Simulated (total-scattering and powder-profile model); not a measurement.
# EuAl₄RhSi₂ on a powder diffractometer, simulated

EuAl₄RhSi₂, tetragonal, space group P4/mmm (No. 123); a = 4.176 Å and c = 8.289 Å. The scan is simulated, not measured: kinematic lines for Cu Kα₁ and Kα₂ radiation, an instrument's peak width, crystallites of 200 nm and a microstrain of 0.05 %, a background and counting noise; each point is the mean of four steps.

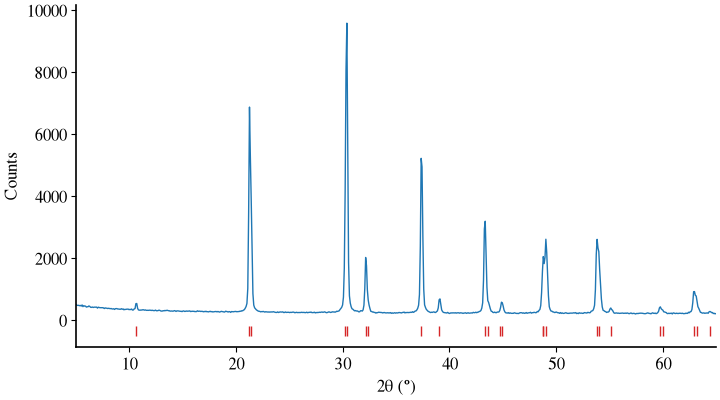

The ticks mark the lines that reach 0.4 % of the strongest. Of the 19 that reach 3 % of the strongest, 12 form maxima of their own and seven merge with neighbours. The highest peak, at 30.37°, is (102) with d = 2.942 Å. Kα₂ sets a second peak of half the height beside each line, 0.17° higher for (220) at 62.9°, where a line is 0.19° wide.
